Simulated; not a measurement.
## Run report: CH6B2Si, geometry relaxation

CH6B2Si, SMILES BC=B[SiH3], computed with RKS PBE0-D4/def2-TZVP.

Figures and captions count atoms from 1; the log counts them from 0 in places.

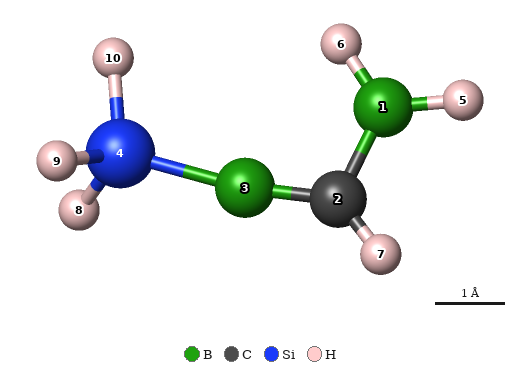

*The input geometry (ball-and-stick view, seen at a tilt; atoms are numbered from 1 in the order of the input).*

Bond lengths as drawn: B–C 1.39 to 1.53 Å, B–H 1.17 Å, B–Si 1.93 Å, C–H 1.08 Å and H–Si 1.47 Å.

## The input
```yaml
crystal:
  periodic: [false, false, false]
  atoms:
    - {symbol: B, position_ang: [-0.776610, 1.670610, -0.793540]}
    - {symbol: C, position_ang: [0.321950, 0.727420, -1.300740]}
    - {symbol: B, position_ang: [0.450030, -0.266720, -0.338200]}
    - {symbol: Si, position_ang: [0.414650, -1.512150, 1.141600]}
    - {symbol: H, position_ang: [-1.073960, 2.594420, -1.449620]}
    - {symbol: H, position_ang: [-1.330670, 1.496140, 0.226760]}
    - {symbol: H, position_ang: [0.793310, 0.946830, -2.242470]}
    - {symbol: H, position_ang: [0.082170, -2.891260, 0.738560]}
    - {symbol: H, position_ang: [1.700090, -1.620640, 1.855730]}
    - {symbol: H, position_ang: [-0.580950, -1.144640, 2.161930]}
basis:
  gaussian: {orbitals: def2-TZVP}
hamiltonian: {xc: pbe0, dispersion: d4}
relax: {f_tol: 0.005, max_steps: 200}
```

Run on 2 threads of AMD EPYC, 31 GiB of memory available, shared host.

Launched with:
```bash
dft run in.yaml --threads 2 --pin off --events-out ev --progress --plain --max-ram 4352MiB
```

## Output
```
Functional definition: PBE0
  name "PBE0"
  cite "Adamo & Barone, J. Chem. Phys. 110, 6158 (1999) doi:10.1063/1.478522"
  cite "Perdew, Burke & Ernzerhof, Phys. Rev. Lett. 77, 3865 (1996) doi:10.1103/PhysRevLett.77.3865"
  parent pbe
  parameter a = 0.25
  parameter kappa = 0.804
  parameter beta = 0.06672455060314922
  exchange = (1 - a)*pbe_x(kappa = kappa, mu = beta*pi^2/3) + a*exact_x
  correlation = pbe_c(beta = beta)
1050 factors; their error is unknown
mean field evaluation 1: about -10349.8708 eV, gradient 5.4e1 eV
mean field evaluation 2: about -10332.9612 eV, gradient 8.7e1 eV
mean field evaluation 4: about -10356.9130 eV, gradient 7.7e0 eV
mean field evaluation 8: about -10357.1296 eV, gradient 2.5e-1 eV
mean field evaluation 16: about -10357.1297 eV, gradient 3.2e-5 eV
mean field -10357.12972596 eV, -380.6174971143 hartree, gradient 3.2e-5 eV, S^2 0.000000; 0 other end points of the search recorded, 0 dependent functions left out
the calculation of the forces begins
reference -10357.12976301 eV, -380.6174984760 hartree; 18, 18 occupied and 148, 148 virtual orbitals, 1050 factors
relax step   1: F+E_penalty+E_count = -10357.29067037 eV  Δ(F+E_penalty+E_count) = +0.000e0 eV  max|allowed force component| = 1.224e0 eV/Å  Δτ_max = 0.0000 Å  (27 SCF iters, accepted)
these checks for a lower state are left out or cut short: starts, cluster_reference, orbital_swaps, neighbouring_geometries, increment
1050 factors; their error is unknown
mean field -10357.26702434 eV, -380.6225427369 hartree, gradient 2.5e-5 eV, S^2 0.000000; 0 other end points of the search recorded, 0 dependent functions left out
[... from here on the field's lines of each further geometry are left out, up to the last ...]
relax step   2: F+E_penalty+E_count = -10357.42903434 eV  Δ(F+E_penalty+E_count) = -1.384e-1 eV  max|allowed force component| = 6.509e-1 eV/Å  Δτ_max = 0.1080 Å  (31 SCF iters, accepted)
relax step   3: F+E_penalty+E_count = -10357.54595834 eV  Δ(F+E_penalty+E_count) = -1.169e-1 eV  max|allowed force component| = 4.864e-1 eV/Å  Δτ_max = 0.1935 Å  (29 SCF iters, accepted)
relax step   4: F+E_penalty+E_count = -10357.68575595 eV  Δ(F+E_penalty+E_count) = -1.398e-1 eV  max|allowed force component| = 6.529e-1 eV/Å  Δτ_max = 0.1952 Å  (29 SCF iters, accepted)
relax step   5: F+E_penalty+E_count = -10357.82435338 eV  Δ(F+E_penalty+E_count) = -1.386e-1 eV  max|allowed force component| = 1.174e0 eV/Å  Δτ_max = 0.1916 Å  (30 SCF iters, accepted)
relax step   6: F+E_penalty+E_count = -10358.10989767 eV  Δ(F+E_penalty+E_count) = -2.855e-1 eV  max|allowed force component| = 8.618e-1 eV/Å  Δτ_max = 0.2000 Å  (35 SCF iters, accepted)
relax step   7: F+E_penalty+E_count = -10358.17206319 eV  Δ(F+E_penalty+E_count) = -6.217e-2 eV  max|allowed force component| = 8.062e-1 eV/Å  Δτ_max = 0.1338 Å  (30 SCF iters, accepted)
relax step   8: F+E_penalty+E_count = -10358.20065034 eV  Δ(F+E_penalty+E_count) = -2.859e-2 eV  max|allowed force component| = 8.301e-1 eV/Å  Δτ_max = 0.2000 Å  (30 SCF iters, accepted)
relax step   9: F+E_penalty+E_count = -10358.23818830 eV  Δ(F+E_penalty+E_count) = -3.754e-2 eV  max|allowed force component| = 4.970e-1 eV/Å  Δτ_max = 0.1078 Å  (30 SCF iters, accepted)
relax step  10: F+E_penalty+E_count = -10358.24634612 eV  Δ(F+E_penalty+E_count) = -8.158e-3 eV  max|allowed force component| = 1.797e-1 eV/Å  Δτ_max = 0.0281 Å  (31 SCF iters, accepted)
relax step  11: F+E_penalty+E_count = -10358.24781870 eV  Δ(F+E_penalty+E_count) = -1.473e-3 eV  max|allowed force component| = 1.513e-1 eV/Å  Δτ_max = 0.0476 Å  (30 SCF iters, accepted)
relax step  12: F+E_penalty+E_count = -10358.25020757 eV  Δ(F+E_penalty+E_count) = -2.389e-3 eV  max|allowed force component| = 3.690e-2 eV/Å  Δτ_max = 0.0297 Å  (31 SCF iters, accepted)
relax step  13: F+E_penalty+E_count = -10358.25040945 eV  Δ(F+E_penalty+E_count) = -2.019e-4 eV  max|allowed force component| = 9.592e-3 eV/Å  Δτ_max = 0.0057 Å  (32 SCF iters, accepted)
the calculation of the forces begins
reference -10358.09800296 eV, -380.6530806379 hartree; 18, 18 occupied and 148, 148 virtual orbitals, 1050 factors
relax step  14: F+E_penalty+E_count = -10358.25041675 eV  Δ(F+E_penalty+E_count) = -7.303e-6 eV  max|allowed force component| = 1.323e-3 eV/Å  Δτ_max = 0.0029 Å  (24 SCF iters, accepted)
```

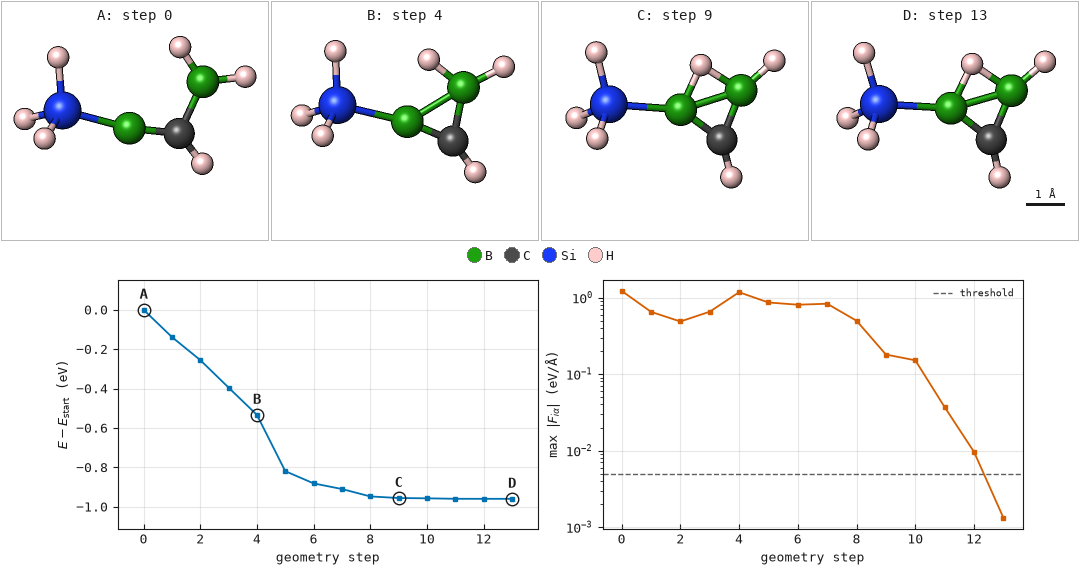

*Frames of the relaxation (ball-and-stick view, seen at a tilt) above the curves, on which the letters mark them (the first geometry is step 0 here and step 1 in the log).*

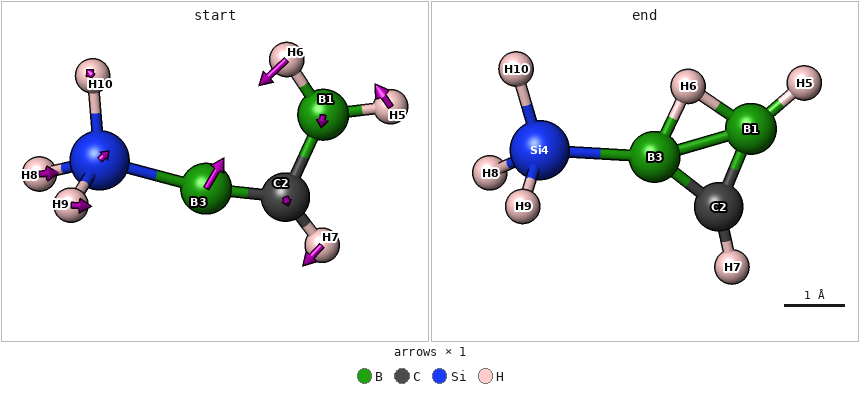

*Before (left) and after (right) the relaxation, at one scale (ball-and-stick view, seen at a tilt). The pink arrows give the displacements, at true length.*

H6 moves most after the best rigid fit: 0.66 Å. By element the largest moves are H 0.66 Å, B 0.62 Å, Si 0.24 Å, C 0.18 Å. Among the contacts that change: B3–H6 2.569 → 1.319 Å, B1–B3 2.338 → 1.713 Å, B1–H6 1.174 → 1.344 Å, B1–C2 1.534 → 1.428 Å. New bonds form: B1–B3 (2.34 → 1.71 Å), B3–H6 (2.57 → 1.32 Å). Among the angles that change: C2–B1–H5 118.8° → 151.8°, B1–C2–B3 106.1° → 73.3°, B1–C2–H7 118.5° → 144.7°. After 13 geometry steps the energy has fallen by 0.960 eV. The largest force component goes from 1.2 to 0.0013 eV/Å. (Atoms are counted from 1 in the order of the input.)

```
1050 factors; their error is unknown
mean field -10358.09796590 eV, -380.6530792757 hartree, gradient 1.7e-5 eV, S^2 0.000000; 1 other end points of the search recorded, 0 dependent functions left out
the calculation of the forces begins
reference -10358.09800296 eV, -380.6530806379 hartree; 18, 18 occupied and 148, 148 virtual orbitals, 1050 factors
Total energy: -10358.25045381 eV, -380.6586831033 hartree
Atom 0 at    -0.601066     1.561041    -0.933611 Å, force    -0.000184    -0.000400     0.000486 eV/Å
Atom 1 at     0.434468     0.718042    -1.440730 Å, force     0.000640     0.000128    -0.000305 eV/Å
Atom 2 at     0.013690     0.146972    -0.186328 Å, force    -0.000037    -0.001281     0.001323 eV/Å
Atom 3 at     0.260616    -1.322203     1.145096 Å, force     0.000177     0.000935    -0.000695 eV/Å
Atom 4 at    -1.309450     2.507862    -1.011279 Å, force     0.000024     0.000072     0.000049 eV/Å
Atom 5 at    -0.935069     0.966289     0.224108 Å, force    -0.000686     0.000290    -0.000388 eV/Å
Atom 6 at     1.124122     0.567158    -2.249040 Å, force     0.000151     0.000238    -0.000390 eV/Å
Atom 7 at    -0.016902    -2.633894     0.499772 Å, force    -0.000208    -0.000009     0.000066 eV/Å
Atom 8 at     1.667530    -1.328677     1.629054 Å, force     0.000020    -0.000257    -0.000110 eV/Å
Atom 9 at    -0.637928    -1.182581     2.322969 Å, force     0.000104     0.000286    -0.000037 eV/Å
Dipole moment:    -0.059308     0.072344     0.001652 e Å
```

## Trajectory as extended XYZ (Å, eV, eV/Å), 14 frames, from step=1 to step=14
```
10
Properties=species:S:1:pos:R:3:forces:R:3 step=1 energy=-10357.29067
B    -0.7766    1.6706   -0.7935    0.7090  -0.9377   0.0360
C     0.3220    0.7274   -1.3007    0.0393  -0.0641   0.0352
B     0.4500   -0.2667   -0.3382   -0.4512   1.2236  -0.7454
Si    0.4147   -1.5122    1.1416    0.0338  -0.8540   0.9036
H    -1.0740    2.5944   -1.4496   -0.1687   0.5191  -0.3504
H    -1.3307    1.4961    0.2268   -0.2998  -0.1316   0.5934
H     0.7933    0.9468   -2.2425    0.1564  -0.0796  -0.1478
H     0.0822   -2.8913    0.7386   -0.0787  -0.1484  -0.3138
H     1.7001   -1.6206    1.8557    0.3178   0.1666  -0.0418
H    -0.5809   -1.1446    2.1619   -0.2579   0.3061   0.0311
10
Properties=species:S:1:pos:R:3:forces:R:3 step=2 energy=-10357.42903
B    -0.7608    1.6243   -0.7670    0.4794  -0.5960   0.0548
C     0.3426    0.7193   -1.3124    0.1161   0.0869  -0.3452
B     0.4367   -0.2512   -0.3330   -0.4107   0.6509  -0.1528
Si    0.3976   -1.5168    1.1693   -0.0186  -0.2211   0.2851
H    -1.0833    2.5754   -1.4055   -0.1089   0.1565  -0.0451
H    -1.3036    1.4149    0.2752   -0.0794  -0.0755   0.1928
H     0.8202    0.9186   -2.2598    0.0176   0.0011   0.0127
H     0.0540   -2.8751    0.6696    0.0115   0.0328   0.0268
H     1.7306   -1.5552    1.8282   -0.0403  -0.0094  -0.0097
H    -0.6338   -1.0543    2.1354    0.0333  -0.0262  -0.0195
10
Properties=species:S:1:pos:R:3:forces:R:3 step=3 energy=-10357.54596
B    -0.7168    1.5523   -0.7332    0.1146  -0.3013  -0.0748
C     0.3671    0.7160   -1.3874    0.3843   0.1499  -0.4484
B     0.4104   -0.2056   -0.3640   -0.4864   0.2180   0.4432
Si    0.3600   -1.4791    1.1813   -0.0377   0.2449  -0.2282
H    -1.1244    2.5402   -1.3045    0.0594  -0.2254   0.2842
H    -1.2178    1.2517    0.3340    0.1588  -0.0053  -0.1933
H     0.8770    0.9285   -2.3174   -0.2130   0.0543   0.1018
H     0.0154   -2.8311    0.6475    0.0404   0.1082   0.1668
H     1.7128   -1.4929    1.8158   -0.1925  -0.0664  -0.0016
H    -0.6836   -0.9799    2.1278    0.1721  -0.1768  -0.0495
10
Properties=species:S:1:pos:R:3:forces:R:3 step=4 energy=-10357.68576
B    -0.6914    1.4581   -0.7314    0.3373   0.3968  -0.1565
C     0.4328    0.7467   -1.4432   -0.0280  -0.2863  -0.1453
B     0.3652   -0.1283   -0.3731   -0.4919   0.2387   0.4475
Si    0.3179   -1.4222    1.1725    0.0584   0.2915  -0.3687
H    -1.1523    2.5028   -1.1796    0.0638  -0.6529   0.3413
H    -1.1133    1.0898    0.3654    0.2560  -0.0820  -0.4574
H     0.9031    0.9241   -2.3997   -0.1645   0.1834   0.2209
H    -0.0152   -2.7808    0.6485    0.0163   0.1146   0.1342
H     1.6710   -1.4455    1.8062   -0.1796  -0.0454   0.0044
H    -0.7178   -0.9448    2.1344    0.1321  -0.1585  -0.0205
10
Properties=species:S:1:pos:R:3:forces:R:3 step=5 energy=-10357.82435
B    -0.6032    1.4380   -0.7072   -0.3903   0.7758  -1.1738
C     0.4458    0.7331   -1.5093   -0.2506  -0.0958   0.8303
B     0.2893   -0.0437   -0.3578   -0.2094  -0.0712   0.2632
Si    0.2861   -1.3611    1.1534    0.1678   0.0043  -0.2515
H    -1.2055    2.4426   -1.0783    0.3479  -0.6347   0.5359
H    -1.0079    0.9307    0.3486    0.5327  -0.0306  -0.4343
H     0.9413    0.9300   -2.4447   -0.1405   0.0512   0.1318
H    -0.0423   -2.7256    0.6514   -0.0060   0.0567   0.0497
H     1.6299   -1.4089    1.7963   -0.0765  -0.0004   0.0120
H    -0.7334   -0.9351    2.1477    0.0249  -0.0554   0.0367
10
Properties=species:S:1:pos:R:3:forces:R:3 step=6 energy=-10358.10990
B    -0.5983    1.4955   -0.8210    0.4861  -0.1882  -0.8618
C     0.4649    0.7282   -1.5082   -0.8613   0.7796   0.5116
B     0.1819    0.0265   -0.3074   -0.2994   0.3225   0.1604
Si    0.2787   -1.3424    1.1377    0.0186  -0.1074   0.0633
H    -1.3312    2.4469   -0.9228    0.3223  -0.3238   0.0819
H    -0.8598    0.8731    0.2432    0.1705  -0.3053   0.1217
H     1.0193    0.8332   -2.4167    0.1598  -0.1666  -0.0857
H    -0.0522   -2.7073    0.6477   -0.0075   0.0205  -0.0393
H     1.6190   -1.3990    1.7805    0.0105   0.0400  -0.0345
H    -0.7221   -0.9546    2.1670    0.0004  -0.0713   0.0823
10
Properties=species:S:1:pos:R:3:forces:R:3 step=7 energy=-10358.17206
B    -0.5921    1.5169   -0.9005    0.1372   0.1310  -0.2419
C     0.4572    0.7420   -1.5027   -0.2351   0.3144  -0.0984
B     0.0872    0.1088   -0.2609    0.8062  -0.7383  -0.2989
Si    0.2647   -1.3239    1.1363   -0.0764   0.0548   0.0684
H    -1.3355    2.4400   -0.8682    0.0159  -0.0233  -0.0453
H    -0.8213    0.8384    0.2026   -0.7380   0.4958   0.4763
H     1.0761    0.7423   -2.3873   -0.0147  -0.2118   0.2828
H    -0.0538   -2.6777    0.6104    0.0166   0.0125  -0.0660
H     1.6239   -1.3611    1.7387    0.0288   0.0216  -0.0534
H    -0.7064   -1.0256    2.2316    0.0596  -0.0568  -0.0236
10
Properties=species:S:1:pos:R:3:forces:R:3 step=8 energy=-10358.20065
B    -0.5794    1.5385   -0.9342   -0.8301   0.7404   0.3470
C     0.4495    0.7349   -1.4862    0.2997  -0.3054  -0.1017
B     0.0522    0.1332   -0.2337   -0.0732  -0.0886   0.2493
Si    0.2610   -1.3119    1.1305   -0.0101   0.0254  -0.0197
H    -1.3585    2.4500   -0.8645    0.3387  -0.1321  -0.3295
H    -0.9081    0.9363    0.2329    0.4088  -0.2739  -0.2964
H     1.1420    0.5758   -2.2984   -0.1726   0.0996   0.1343
H    -0.0213   -2.6440    0.5319   -0.0274  -0.0025   0.0054
H     1.6495   -1.3353    1.6632   -0.0030   0.0174   0.0207
H    -0.6867   -1.0773    2.2586    0.0692  -0.0804  -0.0094
10
Properties=species:S:1:pos:R:3:forces:R:3 step=9 energy=-10358.23819
B    -0.6014    1.5641   -0.9229    0.2108  -0.4970   0.1838
C     0.4313    0.7397   -1.4708    0.2098  -0.0842  -0.1699
B     0.0615    0.1187   -0.2247   -0.2616   0.3241  -0.0076
Si    0.2665   -1.3268    1.1412   -0.0160  -0.0367   0.0610
H    -1.3235    2.4894   -0.9585   -0.1448   0.2372  -0.0358
H    -0.9004    0.9279    0.2225    0.0376   0.0005  -0.0254
H     1.1069    0.6177   -2.3009   -0.0915   0.0388   0.0889
H    -0.0259   -2.6581    0.5448    0.0222   0.0081  -0.0269
H     1.6520   -1.3432    1.6829    0.0126  -0.0008  -0.0303
H    -0.6670   -1.1294    2.2865    0.0210   0.0099  -0.0377
10
Properties=species:S:1:pos:R:3:forces:R:3 step=10 energy=-10358.24635
B    -0.6026    1.5545   -0.9209   -0.0243   0.0566  -0.0346
C     0.4345    0.7266   -1.4590   -0.0331   0.0488   0.0152
B     0.0398    0.1284   -0.2097    0.0055   0.0235  -0.0126
Si    0.2653   -1.3272    1.1423   -0.0158   0.0205   0.0008
H    -1.3231    2.5050   -0.9785    0.1326  -0.1797   0.0212
H    -0.9068    0.9353    0.2275   -0.0721   0.0605   0.0136
H     1.1137    0.6018   -2.2807   -0.0092  -0.0049  -0.0024
H    -0.0181   -2.6520    0.5269   -0.0012   0.0072  -0.0004
H     1.6596   -1.3404    1.6614   -0.0035   0.0045  -0.0070
H    -0.6624   -1.1319    2.2906    0.0212  -0.0371   0.0063
10
Properties=species:S:1:pos:R:3:forces:R:3 step=11 energy=-10358.24782
B    -0.6025    1.5596   -0.9323   -0.0653   0.1513   0.0242
C     0.4420    0.7319   -1.4418   -0.0610  -0.1369  -0.0054
B     0.0222    0.1454   -0.1919    0.0756   0.0163  -0.0549
Si    0.2636   -1.3263    1.1424   -0.0262   0.0437  -0.0022
H    -1.3178    2.5069   -1.0090    0.0505  -0.0962   0.0136
H    -0.9206    0.9654    0.2274   -0.0316   0.0053   0.0289
H     1.1092    0.5766   -2.2672    0.0574   0.0187   0.0119
H    -0.0116   -2.6444    0.5160   -0.0170  -0.0305  -0.0505
H     1.6598   -1.3427    1.6484    0.0522   0.0256  -0.0064
H    -0.6443   -1.1724    2.3080   -0.0345   0.0028   0.0408
10
Properties=species:S:1:pos:R:3:forces:R:3 step=12 energy=-10358.25021
B    -0.5992    1.5607   -0.9342   -0.0184  -0.0081   0.0369
C     0.4343    0.7147   -1.4398    0.0032   0.0211  -0.0299
B     0.0138    0.1465   -0.1848   -0.0229   0.0118   0.0185
Si    0.2589   -1.3207    1.1458    0.0103  -0.0140   0.0025
H    -1.3075    2.5078   -1.0110    0.0047  -0.0024  -0.0024
H    -0.9326    0.9668    0.2277    0.0050   0.0167  -0.0301
H     1.1212    0.5636   -2.2500    0.0120  -0.0095  -0.0057
H    -0.0141   -2.6300    0.4944   -0.0002  -0.0101   0.0064
H     1.6661   -1.3221    1.6281    0.0036  -0.0081   0.0097
H    -0.6408   -1.1872    2.3238    0.0028   0.0026  -0.0058
10
Properties=species:S:1:pos:R:3:forces:R:3 step=13 energy=-10358.25041
B    -0.6009    1.5615   -0.9332    0.0096  -0.0060  -0.0069
C     0.4336    0.7173   -1.4410   -0.0043   0.0015   0.0034
B     0.0131    0.1472   -0.1860    0.0030   0.0000  -0.0032
Si    0.2608   -1.3220    1.1450   -0.0031  -0.0003   0.0018
H    -1.3081    2.5090   -1.0108   -0.0027   0.0024   0.0004
H    -0.9348    0.9673    0.2247   -0.0002   0.0000   0.0013
H     1.1228    0.5647   -2.2496   -0.0040   0.0032   0.0036
H    -0.0145   -2.6335    0.4985    0.0001  -0.0011   0.0000
H     1.6672   -1.3271    1.6305    0.0009   0.0002  -0.0003
H    -0.6392   -1.1842    2.3220    0.0006   0.0001   0.0000
10
Properties=species:S:1:pos:R:3:forces:R:3 step=14 energy=-10358.25042
B    -0.6011    1.5610   -0.9336   -0.0002  -0.0004   0.0005
C     0.4345    0.7180   -1.4407    0.0006   0.0001  -0.0003
B     0.0137    0.1470   -0.1863    0.0000  -0.0013   0.0013
Si    0.2606   -1.3222    1.1451    0.0002   0.0009  -0.0007
H    -1.3095    2.5079   -1.0113    0.0000   0.0001   0.0000
H    -0.9351    0.9663    0.2241   -0.0007   0.0003  -0.0004
H     1.1241    0.5672   -2.2490    0.0002   0.0002  -0.0004
H    -0.0169   -2.6339    0.4998   -0.0002   0.0000   0.0001
H     1.6675   -1.3287    1.6291    0.0000  -0.0003  -0.0001
H    -0.6379   -1.1826    2.3230    0.0001   0.0003   0.0000
```

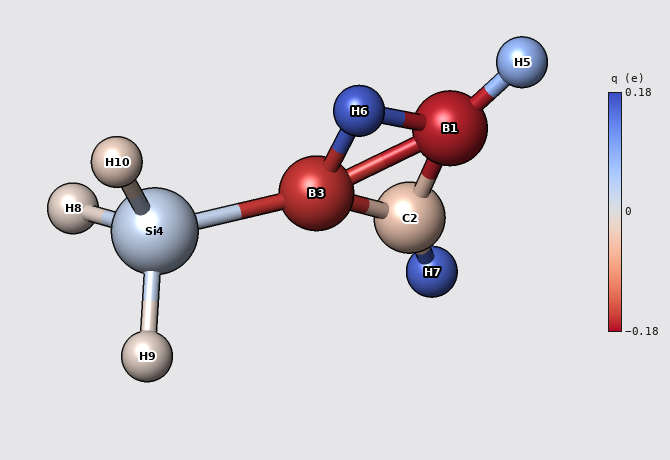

*Mulliken charges, as the colour of each atom (ball-and-stick view, seen at a tilt; atoms are numbered from 1 in the order of the input).*

By element: B −0.17 to −0.16, C −0.04, Si +0.03 and H −0.02 to +0.16 e.

## Results in brief

```tsv
quantity	value
outcome	converged
total energy	−10358.2505 eV
mean-field energy	−10358.0980 eV
dispersion energy	−0.1525 eV
SCF solution under orbital rotations	stable
largest force (length of the vector) at the end	0.002 eV/Å
dipole moment	0.45 D
wall time	19 s (CPU time 36 s)
peak memory	0.37 GiB
```
